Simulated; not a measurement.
# Formation energy of H_P in BP

H on a P site (H_P) in BP (F4̄3m), in a supercell of 54 atoms, by r²SCAN. Formation energies are given with chemical potentials of the pure elements. For P that is the P-rich limit. Other conditions shift all charge states alike, by an amount that depends on the compounds of H too. The solid line is the lowest formation energy, dotted lines continue each charge state, and the slope is the charge.

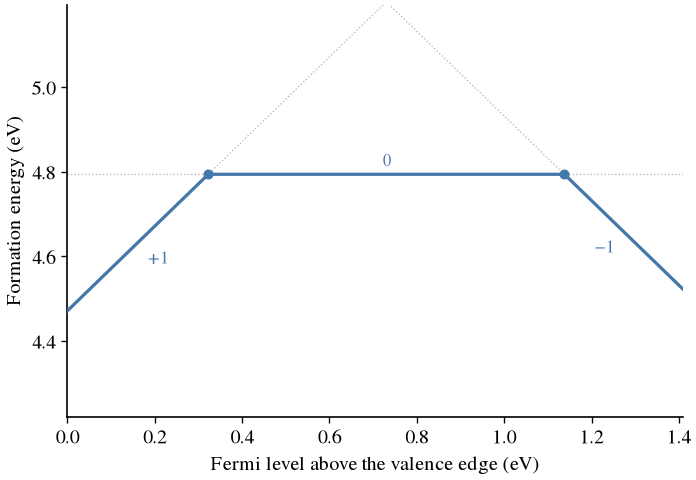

From the valence edge to the conduction edge the lowest charge state goes +1 → 0 → −1. The transition levels are ε(+1/0) = 0.32 eV and ε(0/−1) = 1.14 eV, counted from the valence edge.

```
charge state  formation energy at the valence edge (eV)  at the conduction edge (eV)
          +1                                       4.47                         5.88
           0                                       4.79                         4.79
          −1                                       5.93                         4.52
```

Charge states from +2 to −1 were run. In charge state +2 carriers would sit in a band of the host, so it is left out. The corrections for finite cell size reach 0.58 eV. The gap is 1.41 eV in r²SCAN, as a rule still less than the measured one. The chemical potential of H is that of the pure element; where a compound with the host's elements holds it more firmly, the true limit is lower, which raises all these energies alike and leaves the levels alone.

Unless a measurement is named, the values are calculated.

Measured cost of this study's runs, whether or not they are used above, all on 4 threads of Arm Neoverse V2, shared host:

| run | level | formula | atoms | charge | k-mesh | cutoff | runs | wall time |
| --- | --- | --- | --- | --- | --- | --- | --- | --- |
| relaxation of atoms | r2SCAN, spin-polarised | B27P26H | 54 | -1 to +2 | 2×2×2 | 500 eV | 4 | 7.3 to 9.2 min each |
| relaxation of atoms | r2SCAN | B27P26H | 54 | 0 to +2 | 2×2×2 | 500 eV | 2 | 2.5 to 2.9 min each |
| relaxation of atoms | r2SCAN | BP | 2 | 0 | 6×6×6 | 500 eV | 1 | 0.94 s |
| SCF and fields at the nuclei, from a saved state | r2SCAN, spin-polarised | B27P26H | 54 | -1 to +2 | 2×2×2 | 500 eV | 4 | 44 to 49 s each |
| SCF, from a saved state | r2SCAN | B27P26H | 54 | 0 to +2 | 2×2×2 | 500 eV | 6 | 19 to 36 s each |
| SCF and bands | r2SCAN | BP | 2 | 0 | 6×6×6 | 500 eV | 1 | 1.6 s |
| place-levels (post-processing) | r2SCAN | B27P26H | 54 | 0 | – | – | 1 | 0.47 s |

Each time is that of one step. Some steps read the files of earlier runs, which need not all be listed here.
